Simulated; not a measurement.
# CH2Al (doublet): PBE, BLYP, r2SCAN, B97M-V, PBE0, B3LYP, wB97M-V over vertical spin and charge gaps, def2-QZVPP

How well do these functionals follow the top wave-function level for CH2Al (doublet) over vertical spin and charge gaps?

The runs use an electronic-structure code, Gaussian basis; def2-QZVPP, all electrons in the functionals.

Plan: PBE, BLYP, r2SCAN, B97M-V, PBE0, B3LYP, wB97M-V, at charge 0, doublet; charge 0, quartet; charge 1, singlet; charge 1, triplet.

2 further runs of the same task are left out: 2 set aside as unsound or not needed.

### Step 1. The system

The geometry is a PBE0/def2-TZVP stationary point (not a proven minimum).

4 atoms, charge 0, spin multiplicity 2.

Atoms are counted from 1 here; the program's logs count them from 0.

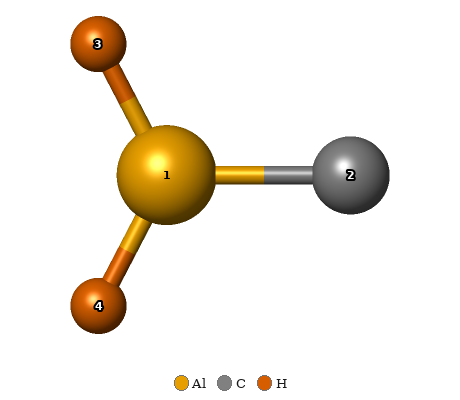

The geometry (aluminium amber, carbon grey, hydrogen orange); atoms are numbered from 1 in the order of the file.

As a file:

```
Al    0.0000    0.0000    0.5411
C     0.0000    0.0000   -1.4289
H     0.0000    1.4055    1.2709
H     0.0000   -1.4055    1.2709
```

No dispersion term is added; B97M-V, wB97M-V hold VV10 nonlocal correlation. B3LYP takes the VWN-RPA correlation.

The geometry shown and the zero of energy belong to the point charge 0, doublet. The yardstick, UCCSD(T), and other wave-function levels (R restricted, U unrestricted, valence and pair active spaces) come from earlier runs.

### Step 2. PBE, charge 0, doublet

The input, in.yaml:

```yaml
crystal:
  periodic: [false, false, false]
  atoms:
    - {symbol: Al, position_ang: [0.000000, 0.000000, 0.541126]}
    - {symbol: C, position_ang: [0.000000, 0.000000, -1.428933]}
    - {symbol: H, position_ang: [0.000000, 1.405499, 1.270943]}
    - {symbol: H, position_ang: [0.000000, -1.405499, 1.270943]}
basis:
  gaussian: {orbitals: "def2-QZVPP.json"}
magnetization: {spin_polarized: true, initial_magnetization: 1}
hamiltonian: {xc: {name: PBE}}
output: {orbitals: {seedname: orbitals}}
```

On the command line:

```console
$ dft run in.yaml --threads 1 --pin off --events-out ev --progress --plain --max-ram 2393MiB
```

The program printed (excerpt; [...] marks lines left out):

```text
Functional definition: PBE
  name "PBE"
  cite "Perdew, Burke & Ernzerhof, Phys. Rev. Lett. 77, 3865 (1996) doi:10.1103/PhysRevLett.77.3865"
  parent pbe
[...]
645 factors; their error is unknown
[...]
mean field -7655.62488240 eV, -281.3390252594 hartree, gradient 4.4e-6 eV, S^2 1.479352; 17 other end points of the search recorded, 0 dependent functions left out
reference -7655.62493251 eV, -281.3390271006 hartree; 11, 10 occupied and 176, 177 virtual orbitals, 645 factors
Total energy: -7655.62493251 eV, -281.3390271006 hartree
```

Wall time 53 s (1 thread of Intel Xeon Platinum 8175M at 2.50GHz, shared host); peak memory 0.41 GiB.

From the report: ⟨S²⟩ of the determinant 1.479 (pure doublet: 0.75). The determinant is far from a pure spin state, so its energy mixes those of several spin states (harmless only where they are near-degenerate, as at dissociation).

### Step 3. PBE, charge 0, quartet

Edit in.yaml of step 2 so:

```diff
@@ -9,3 +9,3 @@
   gaussian: {orbitals: "def2-QZVPP.json"}
-magnetization: {spin_polarized: true, initial_magnetization: 1}
+magnetization: {spin_polarized: true, initial_magnetization: 3}
 hamiltonian: {xc: {name: PBE}}
```

Launched as before.

The program printed (excerpt; [...] marks lines left out):

```text
Functional definition: PBE
  name "PBE"
  cite "Perdew, Burke & Ernzerhof, Phys. Rev. Lett. 77, 3865 (1996) doi:10.1103/PhysRevLett.77.3865"
  parent pbe
[...]
645 factors; their error is unknown
[...]
mean field -7655.96794452 eV, -281.3516325597 hartree, gradient 4.7e-6 eV, S^2 3.752253; 0 other end points of the search recorded, 0 dependent functions left out
reference -7655.96799529 eV, -281.3516344254 hartree; 12, 9 occupied and 175, 178 virtual orbitals, 645 factors
Total energy: -7655.96799529 eV, -281.3516344254 hartree
```

It took 5.5 s on 1 thread of Intel Xeon Platinum 8175M at 2.50GHz, shared host.

From the report: ⟨S²⟩ of the determinant 3.752 (pure quartet: 3.75).

From charge 0, doublet: -33.1 kJ/mol.

### Step 4. PBE, charge 1, singlet

Edit in.yaml of step 3 so:

```diff
@@ -9,3 +9,4 @@
   gaussian: {orbitals: "def2-QZVPP.json"}
-magnetization: {spin_polarized: true, initial_magnetization: 3}
+total_charge: 1
+magnetization: {spin_polarized: true, initial_magnetization: 0}
 hamiltonian: {xc: {name: PBE}}
```

The command is unchanged.

The program printed (excerpt; [...] marks lines left out):

```text
Functional definition: PBE
  name "PBE"
  cite "Perdew, Burke & Ernzerhof, Phys. Rev. Lett. 77, 3865 (1996) doi:10.1103/PhysRevLett.77.3865"
  parent pbe
[...]
645 factors; their error is unknown
[...]
mean field -7646.23070962 eV, -280.9937957773 hartree, gradient 1.4e-5 eV, S^2 0.918194; 13 other end points of the search recorded, 0 dependent functions left out
reference -7646.23075401 eV, -280.9937974084 hartree; 10, 10 occupied and 177, 177 virtual orbitals, 645 factors
Total energy: -7646.23075401 eV, -280.9937974084 hartree
```

Wall time 53 s (1 thread of Intel Xeon Platinum 8175M at 2.50GHz, shared host); peak memory 0.41 GiB.

From the report: ⟨S²⟩ of the determinant 0.918 (pure singlet: 0.00). The determinant is far from a pure spin state, so its energy mixes those of several spin states (harmless only where they are near-degenerate, as at dissociation).

From charge 0, doublet: +906.4 kJ/mol.

### Step 5. PBE, charge 1, triplet

Edit in.yaml of step 4 so:

```diff
@@ -10,3 +10,3 @@
 total_charge: 1
-magnetization: {spin_polarized: true, initial_magnetization: 0}
+magnetization: {spin_polarized: true, initial_magnetization: 2}
 hamiltonian: {xc: {name: PBE}}
```

Same command.

The program printed (excerpt; [...] marks lines left out):

```text
Functional definition: PBE
  name "PBE"
  cite "Perdew, Burke & Ernzerhof, Phys. Rev. Lett. 77, 3865 (1996) doi:10.1103/PhysRevLett.77.3865"
  parent pbe
[...]
645 factors; their error is unknown
[...]
mean field -7646.53150963 eV, -281.0048499737 hartree, gradient 1.5e-5 eV, S^2 2.108583; 8 other end points of the search recorded, 0 dependent functions left out
reference -7646.53155591 eV, -281.0048516744 hartree; 11, 9 occupied and 176, 178 virtual orbitals, 645 factors
Total energy: -7646.53155591 eV, -281.0048516744 hartree
```

It took 17 s on 1 thread of Intel Xeon Platinum 8175M at 2.50GHz, shared host; peak memory 0.33 GiB.

From the report: ⟨S²⟩ of the determinant 2.109 (pure triplet: 2.00).

From charge 0, doublet: +877.4 kJ/mol.

### Step 6. BLYP, charge 0, doublet

Edit in.yaml of step 5 so:

```diff
@@ -9,5 +9,3 @@
   gaussian: {orbitals: "def2-QZVPP.json"}
-total_charge: 1
-magnetization: {spin_polarized: true, initial_magnetization: 2}
-hamiltonian: {xc: {name: PBE}}
-output: {orbitals: {seedname: orbitals}}
+magnetization: {spin_polarized: true, initial_magnetization: 1}
+hamiltonian: {xc: {name: BLYP}}
```

The command is unchanged.

The program printed (excerpt; [...] marks lines left out):

```text
Functional definition: BLYP
  name "BLYP"
  cite "Becke, Phys. Rev. A 38, 3098 (1988) doi:10.1103/PhysRevA.38.3098"
  cite "Lee, Yang & Parr, Phys. Rev. B 37, 785 (1988) doi:10.1103/PhysRevB.37.785"
[...]
645 factors; their error is unknown
[...]
mean field -7660.82100434 eV, -281.5299792184 hartree, gradient 5.4e-6 eV, S^2 1.423988; 22 other end points of the search recorded, 0 dependent functions left out
reference -7660.82133252 eV, -281.5299912790 hartree; 11, 10 occupied and 176, 177 virtual orbitals, 645 factors
Total energy: -7660.82133252 eV, -281.5299912790 hartree
```

Wall time 53 s (1 thread of Intel Xeon Platinum 8175M at 2.50GHz, shared host); peak memory 0.4 GiB.

From the report: ⟨S²⟩ of the determinant 1.424 (pure doublet: 0.75). The determinant is far from a pure spin state, so its energy mixes those of several spin states (harmless only where they are near-degenerate, as at dissociation).

### Step 7. BLYP, charge 0, quartet

Edit in.yaml of step 6 so:

```diff
@@ -9,3 +9,3 @@
   gaussian: {orbitals: "def2-QZVPP.json"}
-magnetization: {spin_polarized: true, initial_magnetization: 1}
+magnetization: {spin_polarized: true, initial_magnetization: 3}
 hamiltonian: {xc: {name: BLYP}}
```

The command is unchanged.

The program printed (excerpt; [...] marks lines left out):

```text
Functional definition: BLYP
  name "BLYP"
  cite "Becke, Phys. Rev. A 38, 3098 (1988) doi:10.1103/PhysRevA.38.3098"
  cite "Lee, Yang & Parr, Phys. Rev. B 37, 785 (1988) doi:10.1103/PhysRevB.37.785"
[...]
645 factors; their error is unknown
[...]
mean field -7661.00496750 eV, -281.5367397400 hartree, gradient 9.0e-6 eV, S^2 3.752930; 0 other end points of the search recorded, 0 dependent functions left out
reference -7661.00529249 eV, -281.5367516831 hartree; 12, 9 occupied and 175, 178 virtual orbitals, 645 factors
Total energy: -7661.00529249 eV, -281.5367516831 hartree
```

Run time: 5.5 s. Hardware: 1 thread of Intel Xeon Platinum 8175M at 2.50GHz, shared host.

From the report: ⟨S²⟩ of the determinant 3.753 (pure quartet: 3.75).

From charge 0, doublet: -17.7 kJ/mol.

### Step 8. BLYP, charge 1, singlet

Edit in.yaml of step 7 so:

```diff
@@ -9,3 +9,4 @@
   gaussian: {orbitals: "def2-QZVPP.json"}
-magnetization: {spin_polarized: true, initial_magnetization: 3}
+total_charge: 1
+magnetization: {spin_polarized: true, initial_magnetization: 0}
 hamiltonian: {xc: {name: BLYP}}
```

Launched as before.

The program printed (excerpt; [...] marks lines left out):

```text
Functional definition: BLYP
  name "BLYP"
  cite "Becke, Phys. Rev. A 38, 3098 (1988) doi:10.1103/PhysRevA.38.3098"
  cite "Lee, Yang & Parr, Phys. Rev. B 37, 785 (1988) doi:10.1103/PhysRevB.37.785"
[...]
645 factors; their error is unknown
[...]
mean field -7651.57368735 eV, -281.1901465872 hartree, gradient 1.0e-5 eV, S^2 0.904798; 12 other end points of the search recorded, 0 dependent functions left out
reference -7651.57399967 eV, -281.1901580647 hartree; 10, 10 occupied and 177, 177 virtual orbitals, 645 factors
Total energy: -7651.57399967 eV, -281.1901580647 hartree
```

Run time: 61 s. Hardware: 1 thread of Intel Xeon Platinum 8175M at 2.50GHz, shared host; peak memory 0.42 GiB.

From the report: ⟨S²⟩ of the determinant 0.905 (pure singlet: 0.00). The determinant is far from a pure spin state, so its energy mixes those of several spin states (harmless only where they are near-degenerate, as at dissociation).

From charge 0, doublet: +892.2 kJ/mol.

### Step 9. BLYP, charge 1, triplet

Edit in.yaml of step 8 so:

```diff
@@ -10,3 +10,3 @@
 total_charge: 1
-magnetization: {spin_polarized: true, initial_magnetization: 0}
+magnetization: {spin_polarized: true, initial_magnetization: 2}
 hamiltonian: {xc: {name: BLYP}}
```

Same command.

The program printed (excerpt; [...] marks lines left out):

```text
Functional definition: BLYP
  name "BLYP"
  cite "Becke, Phys. Rev. A 38, 3098 (1988) doi:10.1103/PhysRevA.38.3098"
  cite "Lee, Yang & Parr, Phys. Rev. B 37, 785 (1988) doi:10.1103/PhysRevB.37.785"
[...]
645 factors; their error is unknown
[...]
mean field -7651.79719983 eV, -281.1983605193 hartree, gradient 1.2e-5 eV, S^2 2.058660; 10 other end points of the search recorded, 0 dependent functions left out
reference -7651.79751542 eV, -281.1983721170 hartree; 11, 9 occupied and 176, 178 virtual orbitals, 645 factors
Total energy: -7651.79751542 eV, -281.1983721170 hartree
```

It took 31 s on 1 thread of Intel Xeon Platinum 8175M at 2.50GHz, shared host; peak memory 0.38 GiB.

From the report: ⟨S²⟩ of the determinant 2.059 (pure triplet: 2.00).

From charge 0, doublet: +870.7 kJ/mol.

### Step 10. r2SCAN, charge 0, doublet

Edit in.yaml of step 9 so:

```diff
@@ -9,4 +9,3 @@
   gaussian: {orbitals: "def2-QZVPP.json"}
-total_charge: 1
-magnetization: {spin_polarized: true, initial_magnetization: 2}
-hamiltonian: {xc: {name: BLYP}}
+magnetization: {spin_polarized: true, initial_magnetization: 1}
+hamiltonian: {xc: {name: r2SCAN}}
```

Same command.

The program printed (excerpt; [...] marks lines left out):

```text
Functional definition: r2SCAN
  name "r2SCAN"
  cite "Furness, Kaplan, Ning, Perdew & Sun, J. Phys. Chem. Lett. 11, 8208 (2020) doi:10.1021/acs.jpclett.0c02405"
  cite "Furness, Kaplan, Ning, Perdew & Sun, J. Phys. Chem. Lett. 11, 9248 (2020) doi:10.1021/acs.jpclett.0c03077"
  parent r2scan
[...]
645 factors; their error is unknown
[...]
mean field -7659.66401428 eV, -281.4874606179 hartree, gradient 5.4e-6 eV, S^2 1.572451; 13 other end points of the search recorded, 0 dependent functions left out
reference -7659.66403367 eV, -281.4874613307 hartree; 11, 10 occupied and 176, 177 virtual orbitals, 645 factors
Total energy: -7659.66403367 eV, -281.4874613307 hartree
```

It took 2 min on 1 thread of Intel Xeon Platinum 8175M at 2.50GHz, shared host; peak memory 0.47 GiB.

From the report: ⟨S²⟩ of the determinant 1.572 (pure doublet: 0.75). The determinant is far from a pure spin state, so its energy mixes those of several spin states (harmless only where they are near-degenerate, as at dissociation).

### Step 11. r2SCAN, charge 0, quartet

Edit in.yaml of step 10 so:

```diff
@@ -9,3 +9,3 @@
   gaussian: {orbitals: "def2-QZVPP.json"}
-magnetization: {spin_polarized: true, initial_magnetization: 1}
+magnetization: {spin_polarized: true, initial_magnetization: 3}
 hamiltonian: {xc: {name: r2SCAN}}
```

The command is unchanged.

The program printed (excerpt; [...] marks lines left out):

```text
Functional definition: r2SCAN
  name "r2SCAN"
  cite "Furness, Kaplan, Ning, Perdew & Sun, J. Phys. Chem. Lett. 11, 8208 (2020) doi:10.1021/acs.jpclett.0c02405"
  cite "Furness, Kaplan, Ning, Perdew & Sun, J. Phys. Chem. Lett. 11, 9248 (2020) doi:10.1021/acs.jpclett.0c03077"
  parent r2scan
[...]
645 factors; their error is unknown
[...]
mean field -7660.12066004 eV, -281.5042420402 hartree, gradient 5.2e-5 eV, S^2 3.753983; 0 other end points of the search recorded, 0 dependent functions left out
reference -7660.12067942 eV, -281.5042427523 hartree; 12, 9 occupied and 175, 178 virtual orbitals, 645 factors
Total energy: -7660.12067942 eV, -281.5042427523 hartree
```

Run time: 7.5 s. Hardware: 1 thread of Intel Xeon Platinum 8175M at 2.50GHz, shared host.

From the report: ⟨S²⟩ of the determinant 3.754 (pure quartet: 3.75).

From charge 0, doublet: -44.1 kJ/mol.

### Step 12. r2SCAN, charge 1, singlet

Edit in.yaml of step 11 so:

```diff
@@ -9,3 +9,4 @@
   gaussian: {orbitals: "def2-QZVPP.json"}
-magnetization: {spin_polarized: true, initial_magnetization: 3}
+total_charge: 1
+magnetization: {spin_polarized: true, initial_magnetization: 0}
 hamiltonian: {xc: {name: r2SCAN}}
```

Launched as before.

The program printed (excerpt; [...] marks lines left out):

```text
Functional definition: r2SCAN
  name "r2SCAN"
  cite "Furness, Kaplan, Ning, Perdew & Sun, J. Phys. Chem. Lett. 11, 8208 (2020) doi:10.1021/acs.jpclett.0c02405"
  cite "Furness, Kaplan, Ning, Perdew & Sun, J. Phys. Chem. Lett. 11, 9248 (2020) doi:10.1021/acs.jpclett.0c03077"
  parent r2scan
[...]
645 factors; their error is unknown
[...]
mean field -7650.05598775 eV, -281.1343721558 hartree, gradient 3.3e-6 eV, S^2 0.942452; 19 other end points of the search recorded, 0 dependent functions left out
reference -7650.05600364 eV, -281.1343727394 hartree; 10, 10 occupied and 177, 177 virtual orbitals, 645 factors
Total energy: -7650.05600364 eV, -281.1343727394 hartree
```

Wall time 1.7 min (1 thread of Intel Xeon Platinum 8175M at 2.50GHz, shared host); peak memory 0.47 GiB.

From the report: ⟨S²⟩ of the determinant 0.942 (pure singlet: 0.00). The determinant is far from a pure spin state, so its energy mixes those of several spin states (harmless only where they are near-degenerate, as at dissociation).

From charge 0, doublet: +927.0 kJ/mol.

### Step 13. r2SCAN, charge 1, triplet

Edit in.yaml of step 12 so:

```diff
@@ -10,3 +10,3 @@
 total_charge: 1
-magnetization: {spin_polarized: true, initial_magnetization: 0}
+magnetization: {spin_polarized: true, initial_magnetization: 2}
 hamiltonian: {xc: {name: r2SCAN}}
```

The command is unchanged.

The program printed (excerpt; [...] marks lines left out):

```text
Functional definition: r2SCAN
  name "r2SCAN"
  cite "Furness, Kaplan, Ning, Perdew & Sun, J. Phys. Chem. Lett. 11, 8208 (2020) doi:10.1021/acs.jpclett.0c02405"
  cite "Furness, Kaplan, Ning, Perdew & Sun, J. Phys. Chem. Lett. 11, 9248 (2020) doi:10.1021/acs.jpclett.0c03077"
  parent r2scan
[...]
645 factors; their error is unknown
[...]
mean field -7650.47656341 eV, -281.1498280260 hartree, gradient 1.3e-5 eV, S^2 2.114454; 6 other end points of the search recorded, 0 dependent functions left out
reference -7650.47657963 eV, -281.1498286220 hartree; 11, 9 occupied and 176, 178 virtual orbitals, 645 factors
Total energy: -7650.47657963 eV, -281.1498286220 hartree
```

It took 31 s on 1 thread of Intel Xeon Platinum 8175M at 2.50GHz, shared host; peak memory 0.4 GiB.

From the report: ⟨S²⟩ of the determinant 2.114 (pure triplet: 2.00).

From charge 0, doublet: +886.5 kJ/mol.

### Step 14. B97M-V, charge 0, doublet

Edit in.yaml of step 13 so:

```diff
@@ -9,4 +9,3 @@
   gaussian: {orbitals: "def2-QZVPP.json"}
-total_charge: 1
-magnetization: {spin_polarized: true, initial_magnetization: 2}
-hamiltonian: {xc: {name: r2SCAN}}
+magnetization: {spin_polarized: true, initial_magnetization: 1}
+hamiltonian: {xc: {name: B97M-V}}
```

Same command.

The program printed (excerpt; [...] marks lines left out):

```text
Functional definition: B97M-V
  name "B97M-V"
  cite "Mardirossian & Head-Gordon, J. Chem. Phys. 142, 074111 (2015) doi:10.1063/1.4907719"
  cite "Becke, J. Chem. Phys. 107, 8554 (1997) doi:10.1063/1.475007"
  cite "Vydrov & Van Voorhis, J. Chem. Phys. 133, 244103 (2010) doi:10.1063/1.3521275"
  # Of w^i u^j: cxij and so on, Table III.
[...]
  gx(w, u) = cx00 + cx01*u + cx02*u^2 + (cx10 + cx11*u)*w
[...]
  gos(w, u) = cos00 + cos01*u + cos03*u^3 + cos10*w + cos32*w^3*u^2
[...]
      + integral(e_c_pw_mod_opposite_spin*gos(b97_w_opposite, b97_u_opposite)) + vv10(b, c)
645 factors; their error is unknown
[...]
mean field -7659.50555298 eV, -281.4816372726 hartree, gradient 8.5e-6 eV, S^2 1.330079; 22 other end points of the search recorded, 0 dependent functions left out
reference -7659.50562252 eV, -281.4816398282 hartree; 11, 10 occupied and 176, 177 virtual orbitals, 645 factors
Total energy: -7659.50562252 eV, -281.4816398282 hartree
```

It took 2.2 min on 1 thread of Intel Xeon Platinum 8175M at 2.50GHz, shared host; peak memory 0.53 GiB.

From the report: ⟨S²⟩ of the determinant 1.330 (pure doublet: 0.75). The determinant is far from a pure spin state, so its energy mixes those of several spin states (harmless only where they are near-degenerate, as at dissociation).

### Step 15. B97M-V, charge 0, quartet

Edit in.yaml of step 14 so:

```diff
@@ -9,3 +9,3 @@
   gaussian: {orbitals: "def2-QZVPP.json"}
-magnetization: {spin_polarized: true, initial_magnetization: 1}
+magnetization: {spin_polarized: true, initial_magnetization: 3}
 hamiltonian: {xc: {name: B97M-V}}
```

Launched as before.

The program printed (excerpt; [...] marks lines left out):

```text
Functional definition: B97M-V
  name "B97M-V"
  cite "Mardirossian & Head-Gordon, J. Chem. Phys. 142, 074111 (2015) doi:10.1063/1.4907719"
  cite "Becke, J. Chem. Phys. 107, 8554 (1997) doi:10.1063/1.475007"
  cite "Vydrov & Van Voorhis, J. Chem. Phys. 133, 244103 (2010) doi:10.1063/1.3521275"
  # Of w^i u^j: cxij and so on, Table III.
[...]
  gx(w, u) = cx00 + cx01*u + cx02*u^2 + (cx10 + cx11*u)*w
[...]
  gos(w, u) = cos00 + cos01*u + cos03*u^3 + cos10*w + cos32*w^3*u^2
[...]
      + integral(e_c_pw_mod_opposite_spin*gos(b97_w_opposite, b97_u_opposite)) + vv10(b, c)
645 factors; their error is unknown
[...]
mean field -7660.10656464 eV, -281.5037240438 hartree, gradient 3.7e-5 eV, S^2 3.755448; 0 other end points of the search recorded, 0 dependent functions left out
reference -7660.10663511 eV, -281.5037266335 hartree; 12, 9 occupied and 175, 178 virtual orbitals, 645 factors
Total energy: -7660.10663511 eV, -281.5037266335 hartree
```

It took 12 s on 1 thread of Intel Xeon Platinum 8175M at 2.50GHz, shared host; peak memory 0.3 GiB.

From the report: ⟨S²⟩ of the determinant 3.755 (pure quartet: 3.75).

From charge 0, doublet: -58.0 kJ/mol.

### Step 16. B97M-V, charge 1, singlet

Edit in.yaml of step 15 so:

```diff
@@ -9,3 +9,4 @@
   gaussian: {orbitals: "def2-QZVPP.json"}
-magnetization: {spin_polarized: true, initial_magnetization: 3}
+total_charge: 1
+magnetization: {spin_polarized: true, initial_magnetization: 0}
 hamiltonian: {xc: {name: B97M-V}}
```

Same command.

The program printed (excerpt; [...] marks lines left out):

```text
Functional definition: B97M-V
  name "B97M-V"
  cite "Mardirossian & Head-Gordon, J. Chem. Phys. 142, 074111 (2015) doi:10.1063/1.4907719"
  cite "Becke, J. Chem. Phys. 107, 8554 (1997) doi:10.1063/1.475007"
  cite "Vydrov & Van Voorhis, J. Chem. Phys. 133, 244103 (2010) doi:10.1063/1.3521275"
  # Of w^i u^j: cxij and so on, Table III.
[...]
  gx(w, u) = cx00 + cx01*u + cx02*u^2 + (cx10 + cx11*u)*w
[...]
  gos(w, u) = cos00 + cos01*u + cos03*u^3 + cos10*w + cos32*w^3*u^2
[...]
      + integral(e_c_pw_mod_opposite_spin*gos(b97_w_opposite, b97_u_opposite)) + vv10(b, c)
645 factors; their error is unknown
[...]
mean field -7649.86966401 eV, -281.1275248845 hartree, gradient 6.5e-6 eV, S^2 0.864988; 17 other end points of the search recorded, 0 dependent functions left out
reference -7649.86972510 eV, -281.1275271295 hartree; 10, 10 occupied and 177, 177 virtual orbitals, 645 factors
Total energy: -7649.86972510 eV, -281.1275271295 hartree
```

Wall time 2 min (1 thread of Intel Xeon Platinum 8175M at 2.50GHz, shared host); peak memory 0.5 GiB.

From the report: ⟨S²⟩ of the determinant 0.865 (pure singlet: 0.00). The determinant is far from a pure spin state, so its energy mixes those of several spin states (harmless only where they are near-degenerate, as at dissociation).

From charge 0, doublet: +929.7 kJ/mol.

[end of part 1 of 2]
